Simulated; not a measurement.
# A series of single points on CoCN

System: CoCN (R3m, 3 atoms in the cell).
Method: Kohn-Sham DFT of a periodic cell, PBEsol, built-in PAW, spin-polarised.

The 5 runs differ only in the geometry, by an even scaling of the cell at fixed fractional positions. The structure derives from a Materials Project entry.

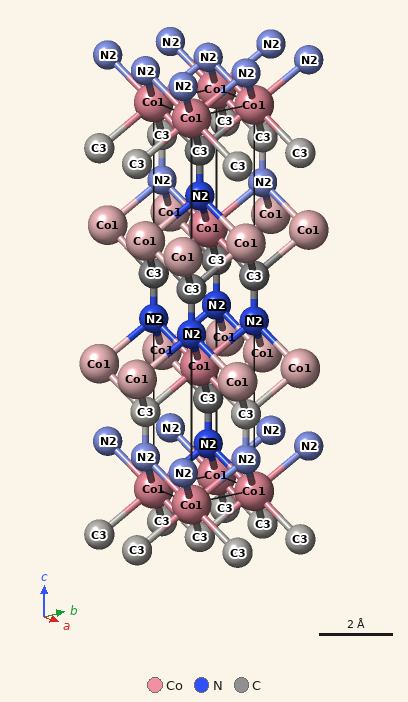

Figure 1. The structure of run 3 (ball-and-stick view of the cell 3 times as large as that of the calculation, set on its symmetry axes, seen slightly off an axis; neighbours outside the cell are drawn fainter; atoms are numbered from 1 in the order of the input).

## Input of run 3
```yaml
crystal:
  lattice:
    - [1.40198823, 0.809438282, 3.6070378002]
    - [-1.40198823, 0.809438282, 3.6070378002]
    - [0.0, -1.618876564, 3.6070378002]
  atoms:
    - { symbol: Co, position: [0.002505, 0.002505, 0.002505], spin: 2.0 }
    - { symbol: "N", position: [0.561834, 0.561834, 0.561834] }
    - { symbol: C, position: [0.44487767, 0.44487767, 0.44487767] }
hamiltonian:
  xc: pbesol
  pseudopotentials: { kind: paw }
magnetization:
  spin_polarized: true
kpoints:
  mp_grid: { grid: [11, 11, 11] }
scf:
  occupations: { method: fermi_dirac, width: 0.05 }
output:
  forces: true
  stress: true
  eigenvalues: true
```

Command:
```bash
dft run input.yaml --threads 2 --pin off --max-ram 5632MiB --backend cpu --events-out ev --progress --plain --runs-dir out
```

Run 4 differs from it as follows:
```diff
-    - [1.40198823, 0.809438282, 3.6070378002]
-    - [-1.40198823, 0.809438282, 3.6070378002]
-    - [0.0, -1.618876564, 3.6070378002]
+    - [1.4204375593, 0.8200900072, 3.6545042672]
+    - [-1.4204375593, 0.8200900072, 3.6545042672]
+    - [0.0, -1.6401800144, 3.6545042672]
```

## Results, with one run withheld

```csv
run,volume per atom (Å³),"free energy per atom, from the lowest run given (meV)",pressure (GPa)
1,7.695,4.29,9.05
2,8.023,0.00,−4.36
3,8.187,7.42,−10.05
4,8.514,?,?
5,8.678,60.45,−23.77
```

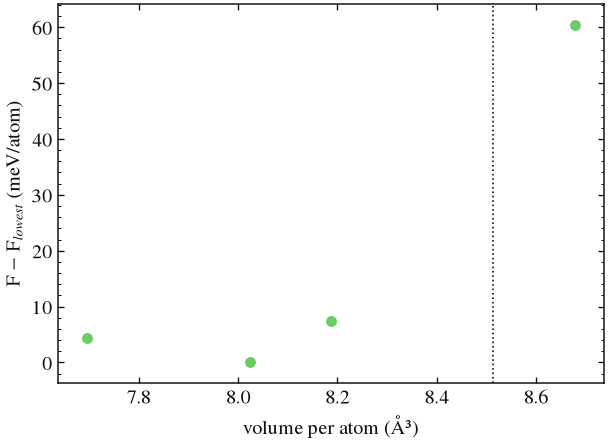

Figure 2. Free energy per atom of the runs given; the dotted line marks run 4.

Estimate the energy of run 4 from the others.

A quadratic polynomial in V^(−2/3) (the Birch–Murnaghan form), fitted to the 4 runs given, misses them by at most 0.02 meV per atom. With x = V^(−2/3) − 0.24727 Å⁻², it reads F = 4.3262 − 2524 x + 2.7114e+05 x² (meV per atom). At run 4 it gives 38.09 meV per atom, and the run itself gives 38.18. The slope of the fit gives a pressure −dF/dV of −19.73 GPa there, and the run prints −19.69 GPa. The fit has its minimum at 7.909 Å³ per atom, where V d²F/dV² gives 310 GPa. Cell shape and fractional positions are held, so this is the stiffness under even scaling; the relaxed bulk modulus wasn't computed.

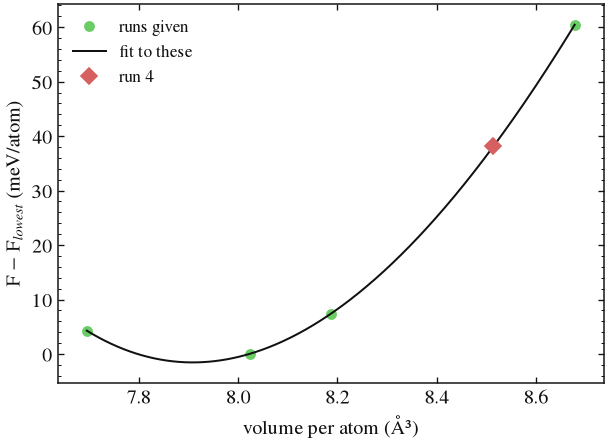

Figure 3. The fit and the withheld run.

## Output, shortened to warnings, some set-up lines, iterations and results (run 4)
```
WARN: the starting moments were not kept: the SCF closed with an absolute magnetisation of 3.8e-6 μB, where they sum to 2 μB in size (1 site). That is at most 0.1 of that sum. Measured as dr2_m measures the in/out step, that magnetisation stands 6.4e-12 eV from none, at or under the dr2_threshold of 1.0e-7 eV: it is no larger than a step whose dr2_m would equal this threshold. The system may hold …
Basis set: ecut = 420 eV, 523 PW (Γ), exchange–correlation on 54×54×54 points (8 copies of the dense FFT grid, shifted against one another)
Symmetry: 6 space group operations
k-points: 146 of 1331 (time reversal used)
Initial density: superposition of atomic densities (chi_scale 0.1, normalization cell, long waves kept (reshape's long-wave potential 0.02 eV rms))
[...]
SCF iter   1: F=—  HF=-5716.516295 eV  |F-HF|=—  |Δ(HF+E_count)|=         —  Δρ=8.76e-2 (↑8.76e-2 ↓8.26e-2)  dr2=1.62e0  dr2_m=1.24e0  M=1.076 μB ∫|m|=1.118 μB  β_m=0.30  …
SCF iter   2: F=—  HF=-5716.620717 eV  |F-HF|=—  |Δ(HF+E_count)|=   1.04e-1  Δρ=9.20e-2 (↑7.39e-2 ↓9.20e-2)  dr2=1.08e0  dr2_m=1.37e0  M=0.814 μB ∫|m|=0.857 μB  β_m=0.65  …
SCF iter   3: F=—  HF=-5717.547073 eV  |F-HF|=—  |Δ(HF+E_count)|=         —  Δρ=1.03e-1 (↑1.03e-1 ↓4.44e-2)  dr2=1.15e0  dr2_m=1.12e0  M=0.315 μB ∫|m|=0.396 μB  β_m=0.65  …
SCF iter   4: F=—  HF=-5717.980780 eV  |F-HF|=—  |Δ(HF+E_count)|=   4.34e-1  Δρ=1.40e-1 (↑5.74e-2 ↓1.40e-1)  dr2=7.62e0  dr2_m=5.64e-1  M=0.099 μB ∫|m|=0.133 μB  β_m=0.36  …
SCF iter   5: F=—  HF=-5717.578309 eV  |F-HF|=—  |Δ(HF+E_count)|=   4.02e-1  Δρ=8.83e-2 (↑8.83e-2 ↓2.09e-2)  dr2=1.27e0  dr2_m=5.42e-1  M=0.184 μB ∫|m|=0.248 μB  β_m=0.24  …
[... 7 lines ...]
SCF iter  13: F=—  HF=-5717.297507 eV  |F-HF|=—  |Δ(HF+E_count)|=   7.29e-9  Δρ=7.40e-6 (↑5.04e-6 ↓7.40e-6)  dr2=1.48e-8  dr2_m=3.45e-9  M=0.000 μB ∫|m|=0.000 μB  β_m=0.89  …
SCF iter  14: F=—  HF=-5717.297507 eV  |F-HF|=—  |Δ(HF+E_count)|=   4.01e-9  Δρ=3.86e-6 (↑3.86e-6 ↓2.25e-6)  dr2=4.79e-9  dr2_m=4.92e-10  M=0.000 μB ∫|m|=0.000 μB  β_m=0.82  …
SCF iter  15: F=—  HF=-5717.297507 eV  |F-HF|=—  |Δ(HF+E_count)|=  1.73e-10  Δρ=1.76e-6 (↑1.76e-6 ↓8.11e-7)  dr2=1.92e-9  dr2_m=7.04e-11  M=0.000 μB ∫|m|=0.000 μB  β_m=0.60  …
SCF iter  16: F=-5717.297507 eV  HF=-5717.297507 eV  |F-HF|=1.42e-10  |Δ(HF+E_count)|=  3.37e-10  Δρ=4.98e-7 (↑4.36e-7 ↓4.98e-7)  dr2=1.78e-10  dr2_m=1.34e-11  M=0.000 μB …
SCF 1 converged in 16 iterations: F = -5717.297507 eV  dr2 = 1.78e-10
WARN: the starting moments were not kept: the SCF closed with an absolute magnetisation of 3.8e-6 μB, where they sum to 2 μB in size (1 site). That is at most 0.1 of that sum. Measured as dr2_m measures the in/out step, that magnetisation stands 6.4e-12 eV from none, at or under the dr2_threshold …
SCF converged after 16 iterations
Magnetization: 0.0000 μB (13.0000 up, 13.0000 down)
Absolute magnetization: 0.0000 μB (∫|ρ↑−ρ↓|, with the PAW one-centre terms)
Spin contamination: 0.0000 ħ² per cell (⟨S²⟩ above its minimum at these occupations)
Per-site moments (μB) at R_I (Å): [(8.357704276390544e-7, 0.8327029246612432), (8.815411560651311e-7, 0.5289290412380512), (-6.296779695384979e-7, 0.5289290412380512)]
Free energy (F): -5717.297507 eV
Harris-Foulkes:  -5717.297507 eV  (|F-HF|=1.42e-10)
Internal energy: -5717.288459 eV  (E = F + TS)
E sigma→0 (E₀):  -5717.292983 eV
Entropy (-TS):   -0.009048 eV (-3.016 meV/atom)
Fermi energy:    12.853154 eV
--- Per-component energies (eV) ---
  E_band       = -307.511288
  E_kinetic    = 667.448966
  E_local      = -3763.110278  (includes V_loc(G=0)·N_el)
  E_nonlocal   = 529.229789
  E_hartree    = 1552.348609
  E_xc         = -262.309729
  E_vxc        = -336.376012  (∫ρ·V_xc dr)
  E_paw        = -1698.458256  (= ΣΔE_a)
[...]
```

The program warns: some starting moments were not kept.
